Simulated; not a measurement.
## Single-point calculation, with input and output: W₁₂S

W₁₂S (slab, 13 atoms in the cell), computed with DFT PBE, scalar-relativistic, plane waves, PAW, no spin polarisation.

The structure derives from an entry of the Crystallography Open Database. It belongs to a series of runs on one base structure; here: S at a bridge W-W site, density for the difference. Figures and captions count atoms from 1; the log counts them from 0 in places.

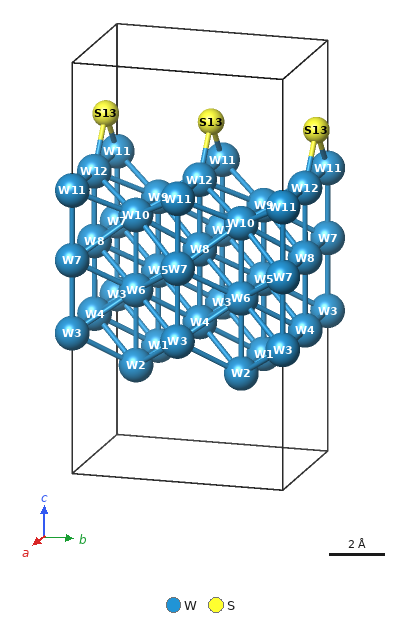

The structure (ball-and-stick view of the 1 × 2 repeat of the cell, with the vacuum cut short, seen slightly off an axis; atoms are numbered from 1 in the order of the input).

**Input**
```yaml
crystal:
  lattice:
    - [5.74170706, 0.0, 0.0]
    - [0.0, 4.06, 0.0]
    - [0.0, 0.0, 27.4371337544]
  atoms:
    - { symbol: W, position: [0.25, 0.5, 0.3280226018] }
    - { symbol: W, position: [0.75, 0.5, 0.3280226018] }
    - { symbol: W, position: [0.0, 0.0, 0.3803395352] }
    - { symbol: W, position: [0.5, 0.0, 0.3803395352] }
    - { symbol: W, position: [0.25, 0.5, 0.4326564687] }
    - { symbol: W, position: [0.75, 0.5, 0.4326564687] }
    - { symbol: W, position: [-0.0020873497, 0.0, 0.4817721166] }
    - { symbol: W, position: [0.5020873497, 0.0, 0.4817721166] }
    - { symbol: W, position: [0.25, 0.5, 0.5353055334] }
    - { symbol: W, position: [0.75, 0.5, 0.5372927964] }
    - { symbol: W, position: [-0.0051210136, 0.0, 0.5790316411] }
    - { symbol: W, position: [0.5051210136, 0.0, 0.5790316411] }
    - { symbol: S, position: [0.25, 0.0, 0.6457505157] }
basis:
  ecutwfc: 420.0
  fft_grid_basis: typed
kpoints:
  mp_grid: { grid: [5, 6, 1] }
hamiltonian:
  xc: pbe
  pseudopotentials: { kind: paw }
scf:
  occupations: { method: gaussian, width: 0.1 }
output:
  forces: true
  eigenvalues: true
  write_density: true
  volumetric_format: npy
  bader: true
efield:
  axis: 3
  dipole_correction: true
  ramp_width: 0.04
checkpoint:
  read: start.run
  write: ck
  compress: false
  write_wavefunctions: false
  write_every: 100000
```

Run as:
```bash
dft run input.yaml --threads 4 --pin off --max-ram 8847MiB --backend cpu --events-out ev --progress --plain --runs-dir out
```

**Output**
```
Warning: checkpoint.read: spin treatment differs: saved collinear, current unpolarized; the saved charge density seeds this run and the saved magnetisation is not carried: this deck is unpolarised; the saved density holds an absolute magnetisation of 1.2e-4 μB; saved orbitals and DFT+U occupations are not carried; the saved PAW projector densities are carried summed over spin
Engine: dft, x86_64-unknown-linux-gnu
Pseudopotentials: kind: paw
Pseudopotential: W, paw, valence charge 14, recommended cutoff 420 eV (normal), W.paw
Pseudopotential: S, paw, valence charge 6, recommended cutoff 420 eV (normal), S.paw
Functional definition: PBE
  parameter kappa = 0.804
  parameter beta = 0.06672455060314922
  exchange = pbe_x(kappa = kappa, mu = beta*pi^2/3)
  correlation = pbe_c(beta = beta)
Crystal: 13 atoms, lattice volume = 639.596 Å³
Basis set: ecut = 420 eV, 12537 PW (Γ), exchange–correlation on 80×60×384 points (8 copies of the dense FFT grid, shifted against one another)
Bands: 105, of which v1, the nominal top of the filled ones, is band 87 counted from 1 (86 counted from 0)
Symmetry: 4 space group operations
Space group: Pmm2 (ITA 25), of the structure as read, at distance tolerance 8.6e-5 Å
k-points: 12 of 30
Non-local potential: W, projectors of the file, l = 0: 3, l = 1: 2, l = 2: 2, l = 3: 1
Non-local potential: S, projectors of the file, l = 0: 2, l = 1: 2, l = 2: 2
PAW form: soft (Blöchl's): semilocal exchange-correlation on the pseudo side does not see the compensation charge
PAW one-centre angular grid: W, 590 points (default); XC on 64 Gauss nodes
PAW one-centre angular grid: S, 110 points (default); XC on 64 Gauss nodes
Initial density: read from a saved state, or passed on in memory by an earlier SCF of this step, an earlier step, the calling program or the single point that the run made first
Initial wavefunctions: pseudopotential atomic-orbital guess
Functional: x = pbe(κ = 0.804, μ = 0.2195149727645171), c = pbe(β = 0.06672455060314922)
iter 1 solved again at ethr=3.05e-7 eV; its pass at ethr=3.10e-3 eV (dr2=5.31e-4 eV) is discarded
SCF iter   1: F=—  HF=-125508.141611 eV  |F-HF|=—  |Δ(HF+E_count)|=         —  Δρ=1.01e-6  dr2=1.13e-8  ethr=3.05e-7  p=-0.159 e·Å  D=-4.50e-2 V/Å  ΔV_dip=1.24 eV  dr2_dipole=3.09e-9  V_vac-E_F(+/−)=5.41/4.17 eV  ⟨swp⟩=4.8  Hψ=10038  notcnv=0
efield: sawtooth ramp at fractional position 0.9800 (handed on by an earlier solve), width 0.0400; the density the first Hamiltonian is built on has a dipole p = -0.159 e·Å; the dipole correction subtracts the counter field D = -4.50e-2 V/Å, which shifts the + side's vacuum level by +1.24 eV against the − side's; the planar-averaged density in the ramp window peaks in size at 3.4e-6 e/Å³
eigensolver tolerance schedule: the retry pair's looser diagonalisation over-reported the residual by 47108.15 of it (diagonalisation noise at an unbounded share of the residual, at the tolerance the schedule requests for it); recorded, not acted on — ethr = c·dr2/N_el stays at c = 1.0e-1
preconditioner: auto → LDOS  [metal: Δε(μ)=0.009 eV  Ē_g=4.300 eV  σ=0.100 eV  W_gap=0.05  n_scr=116 (ndim 8)  ℏωp=13.0 eV  f_vac=0.588  D(μ)=13.36/eV (n_scr^D=80)  β→1.0]
SCF iter   2: F=—  HF=-125508.142094 eV  |F-HF|=—  |Δ(HF+E_count)|=   4.83e-4  Δρ=1.20e-6  dr2=2.23e-8  ethr=6.48e-12  p=-0.159 e·Å  D=-4.50e-2 V/Å  ΔV_dip=1.24 eV  dr2_dipole=5.37e-9  V_vac-E_F(+/−)=5.41/4.17 eV  ⟨swp⟩=15.5  Hψ=7685  notcnv=0
SCF iter   3: F=-125508.142094 eV  HF=-125508.142094 eV  |F-HF|=2.05e-9  |Δ(HF+E_count)|=   5.69e-9  Δρ=5.42e-7  dr2=3.06e-9  ethr=6.48e-12  p=-0.159 e·Å  D=-4.50e-2 V/Å  ΔV_dip=1.24 eV  dr2_dipole=8.31e-10  V_vac-E_F(+/−)=5.41/4.17 eV  ⟨swp⟩=2.0  Hψ=3542  notcnv=0
SCF 1 converged in 3 iterations: F = -125508.142094 eV  dr2 = 3.06e-9
  greatest PAW one-centre occupation: 1.000 electrons in one spin orbital (limit 2), on the W atom at site 1 (counted from 0), in its partial waves of l = 0
SCF converged after 3 iterations
Free energy (F): -125508.142094 eV
Harris-Foulkes:  -125508.142094 eV  (|F-HF|=2.05e-9)
Internal energy: -125508.075272 eV  (E = F + TS)
E sigma→0 (E₀):  -125508.108683 eV
Entropy (-TS):   -0.066822 eV (-5.140 meV/atom)
Fermi energy:    3.622239 eV
Dipole field:    D = -0.045000 V/Å  (p = -0.159059 e·Å, saw-weighted, corrected)
Work function:   Φ+ = 5.4072 eV   Φ− = 4.1725 eV
Levels:          The Fermi level and band energies are counted from a zero that moves with the ramp; work functions are not
--- Per-component energies (eV) ---
  E_band       = -4081.580171
  E_kinetic    = 5474.810469
  E_local      = -256027.373376  (includes V_loc(G=0)·N_el)
  E_nonlocal   = 45.123917
  E_hartree    = 125432.603226
  E_xc         = -3281.360085
  E_vxc        = -2927.683912  (∫ρ·V_xc dr)
  E_paw        = -103349.999924  (= ΣΔE_a)
  E_vpaw       = -1503.699494  (= ΣTr[D̂ρ^β])
  E_aug_tail   = -0.000689  (compensation charges beyond the density's cutoff)
  E_efield     = 0.003579  (sawtooth field / dipole correction)
  E_vefield    = -7.966476  (∫n·V_field dr)
  E_ewald      = 106198.117613
  E_smearing   = -0.066822  (= −TS)
  E_closure    = -0.000000  (closes the sum)
  Σ components = -125508.142094   (vs F -125508.142094, Δ=0.00e0)
--- Forces (eV/Å), atoms counted from 1 ---
  atom   1  W      0.00000000     0.00000000     2.35555822
  atom   2  W      0.00000000     0.00000000     2.34763536
  atom   3  W      0.09149229     0.00000000    -1.87136646
  atom   4  W     -0.09149229     0.00000000    -1.87136646
  atom   5  W      0.00000000     0.00000000    -0.59059008
  atom   6  W      0.00000000     0.00000000    -0.38851128
  atom   7  W     -0.03289879     0.00000000     0.00700336
  atom   8  W      0.03289879     0.00000000     0.00700336
  atom   9  W      0.00000000     0.00000000     0.02221159
  atom  10  W      0.00000000     0.00000000     0.02166800
  atom  11  W     -0.00298353     0.00000000    -0.02213855
  atom  12  W      0.00298353     0.00000000    -0.02213855
  atom  13  S      0.00000000     0.00000000     0.00501028
  max |Σ_I F_I| component: 2.12e-5 eV/Å
--- Band table (eV; the first three rows and the last of 12) ---
  k-point 0: bands = ["-70.2452", "-70.2025", "-70.0285", "-70.0114", "-69.9898", "-69.9517", "-69.9157", "-69.8925", "-69.8566", "-69.8338", "-69.8308", "-69.7194", "-34.7563", "-34.7499", "-34.7317", "-34.6479", "-34.6450", "-34.6389", "-34.6112", "-34.5643", "-34.5369", "-34.5223", "-34.4050", "-34.3858", "-34.3843", "-34.3578", "-34.2225", "-34.2026", "-34.1870", "-34.1819", "-34.1343", "-34.1105", "-34.1026", "-34.0957", "-34.0920", "-34.0688", "-34.0512", "-34.0436", "-34.0051", "-33.9758", "-33.8658", "-33.8626", "-33.8093", "-33.7997", "-33.7487", "-33.7340", "-33.6724", "-33.6289", "-8.9354", "-4.7328", "-3.1674", "-1.6476", "-1.5018", "-1.4152", "-1.3584", "-0.7370", "-0.6569", "-0.6212", "-0.5861", "-0.5154", "-0.3937", "-0.3324", "0.0049", "0.2949", "0.3599", "0.5986", "0.7782", "1.0039", "1.0286", "1.1843", "1.4075", "1.5102", "1.7453", "1.7472", "1.9494", "2.1900", "2.2482", "2.6897", "2.8818", "3.0329", "3.0531", "3.1374", "3.3204", "3.3964", "3.4113", "3.7845", "3.9618", "4.0216", "4.2668", "4.4785", "4.5232", "4.7633", "5.0227", "5.3655", "5.6396", "5.6614", "5.8287", "5.9862", "6.0708", "6.1798", "6.3779", "6.4180", "6.5831", "6.6690", "6.8155"]
  k-point 1: bands = ["-70.2441", "-70.2023", "-70.0265", "-70.0064", "-69.9898", "-69.9517", "-69.9152", "-69.8937", "-69.8567", "-69.8391", "-69.8308", "-69.7214", "-34.7419", "-34.7355", "-34.7340", "-34.7142", "-34.6598", "-34.6292", "-34.6155", "-34.6042", "-34.5942", "-34.5809", "-34.4788", "-34.4419", "-34.3139", "-34.3125", "-34.2709", "-34.2175", "-34.1721", "-34.1416", "-34.1191", "-34.1094", "-34.0904", "-34.0564", "-34.0304", "-34.0252", "-34.0034", "-33.9906", "-33.9865", "-33.9654", "-33.8713", "-33.8620", "-33.8367", "-33.8113", "-33.7510", "-33.7271", "-33.6966", "-33.6630", "-8.8992", "-4.3669", "-2.9407", "-1.4978", "-1.3881", "-1.3241", "-1.1455", "-0.8778", "-0.8076", "-0.7154", "-0.6519", "-0.3666", "-0.3257", "-0.2397", "0.0468", "0.0991", "0.3871", "0.4714", "0.8835", "1.0702", "1.1161", "1.4992", "1.6674", "1.7387", "1.9316", "2.2013", "2.2920", "2.3689", "2.3970", "2.7417", "2.8900", "3.1121", "3.1973", "3.3645", "3.4100", "3.4187", "3.5579", "3.6302", "3.7890", "3.8710", "3.9192", "4.1932", "4.4664", "4.5390", "4.7972", "4.9410", "5.2238", "5.2644", "5.4417", "5.7357", "5.7887", "5.9355", "6.0928", "6.1170", "6.1473", "6.3099", "6.8782"]
  k-point 2: bands = ["-70.2418", "-70.2020", "-70.0235", "-69.9938", "-69.9897", "-69.9516", "-69.9169", "-69.8923", "-69.8577", "-69.8515", "-69.8307", "-69.7255", "-34.8044", "-34.7705", "-34.7624", "-34.7523", "-34.7035", "-34.7034", "-34.6253", "-34.6084", "-34.5784", "-34.5573", "-34.4867", "-34.4774", "-34.4218", "-34.3091", "-34.2813", "-34.2031", "-34.1592", "-34.1543", "-34.1118", "-34.0758", "-34.0236", "-33.9929", "-33.9782", "-33.9692", "-33.9516", "-33.9487", "-33.9070", "-33.8878", "-33.8775", "-33.8592", "-33.8262", "-33.8171", "-33.7957", "-33.7634", "-33.7520", "-33.7021", "-8.8259", "-3.3597", "-2.3724", "-1.6363", "-1.3718", "-1.2771", "-1.2306", "-1.1271", "-0.7743", "-0.7289", "-0.4396", "-0.2503", "-0.0697", "0.0974", "0.3460", "0.4633", "0.6434", "0.9433", "1.0086", "1.2145", "1.5332", "1.7805", "1.8928", "2.1934", "2.3923", "2.4487", "2.5387", "2.5806", "2.6564", "2.8232", "2.9876", "3.0360", "3.0913", "3.1765", "3.2033", "3.3015", "3.3422", "3.4923", "3.5977", "3.6876", "3.7548", "4.1426", "4.2539", "4.4461", "4.5952", "4.7031", "4.7728", "4.8506", "4.9379", "5.0110", "5.2243", "5.3243", "5.4716", "5.7639", "5.9211", "6.2173", "6.3003"]
  k-point 11: bands = ["-70.2336", "-70.2090", "-70.0110", "-70.0009", "-69.9752", "-69.9621", "-69.9187", "-69.8772", "-69.8660", "-69.8526", "-69.8418", "-69.7289", "-34.7500", "-34.7343", "-34.6859", "-34.6819", "-34.6212", "-34.5953", "-34.5635", "-34.5592", "-34.5353", "-34.5123", "-34.4808", "-34.4489", "-34.4329", "-34.3632", "-34.3456", "-34.2831", "-34.2442", "-34.2205", "-34.1769", "-34.1437", "-34.0981", "-34.0712", "-34.0530", "-34.0252", "-33.9636", "-33.9204", "-33.9051", "-33.9015", "-33.8591", "-33.8339", "-33.8313", "-33.7977", "-33.7845", "-33.7793", "-33.7682", "-33.7113", "-8.7501", "-1.5139", "-1.3280", "-1.2753", "-1.1912", "-0.8786", "-0.7247", "-0.4853", "-0.2330", "-0.1791", "0.0768", "0.1080", "0.2757", "0.6336", "0.7397", "1.0790", "1.0845", "1.1579", "1.3747", "1.3750", "1.6144", "1.7236", "1.7963", "1.8122", "1.8439", "1.8607", "1.9116", "2.0755", "2.2687", "2.4156", "2.4244", "2.5479", "2.6639", "2.6883", "2.8828", "2.9346", "3.0067", "3.0706", "3.1005", "3.4708", "3.5779", "3.5891", "3.7686", "3.9517", "4.1132", "4.2785", "4.3768", "4.4665", "4.7314", "4.8933", "4.8974", "5.1716", "5.3505", "5.4506", "5.5733", "5.6418", "5.8920"]
--- Bader charges: 13 sites ---
  site symbol  charge [e]  shift [e]
     0      W     -0.1147     0.0000
     1      W     -0.1188     0.0000
     2      W      0.0458     0.0000
     3      W      0.0458     0.0000
     4      W      0.0601     0.0000
     5      W      0.0473     0.0000
     6      W      0.0814     0.0000
     7      W      0.0814     0.0000
     8      W      0.1355     0.0000
     9      W      0.0219     0.0000
    10      W      0.2358     0.0010
    11      W      0.2358     0.0010
    12      S     -0.7575     0.0019
  estimated error of the sums over rays = 9.0e-4 e
```

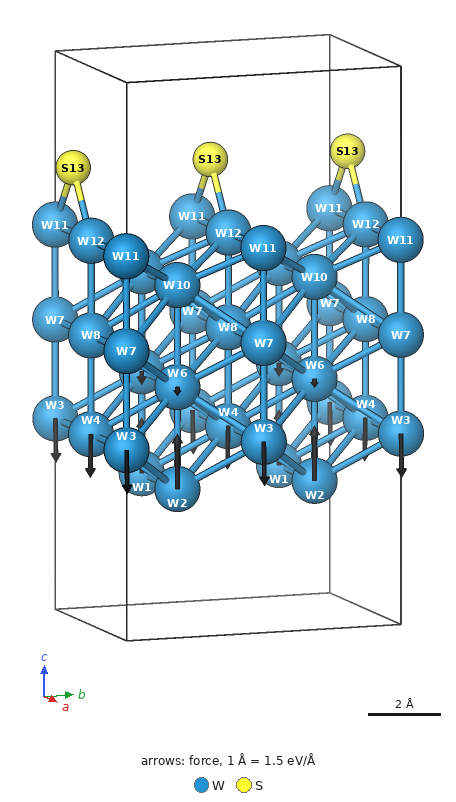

Forces on the atoms as black arrows (ball-and-stick view of the 1 × 2 repeat of the cell, with the vacuum cut short, seen slightly off an axis; atoms are numbered from 1 in the order of the input); the smallest are left out. The largest act on W1 (2.36 eV/Å); W2 (2.35 eV/Å); W3, W4 (1.87 eV/Å). The geometry is not a stationary point of this energy.

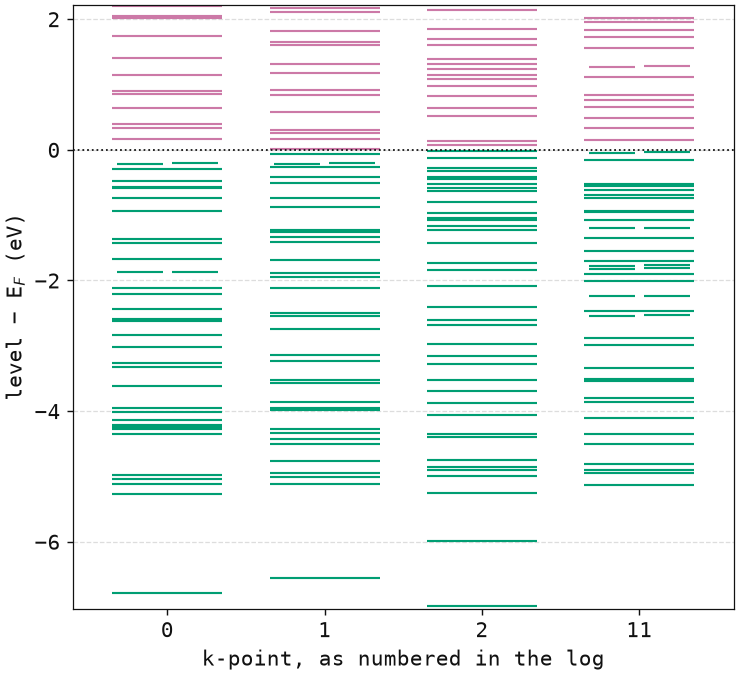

Kohn–Sham levels near the Fermi level (dotted) at the few k-points that the log prints; levels within 0.02 eV of each other stand side by side. The system is metallic on the full mesh.

**Results in brief**

```tsv
quantity	value
outcome	converged
electrons treated	174
free energy	−125508.1421 eV
work function, top face	5.41 eV
work function, bottom face	4.17 eV
Fermi energy	3.622 eV
gap on the k-point mesh	none (metallic)
work function (upper face)	5.41 eV
largest force (length of the vector)	2.356 eV/Å
hardware	4 threads of Intel Xeon @ 2.50GHz (Skylake/Cascade Lake), 32 GiB of memory available, shared host
wall time	72 s (CPU time 4.8 min)
peak memory	1.8 GiB
```

**Remarks**

Spin–orbit coupling is left out, which matters for W.
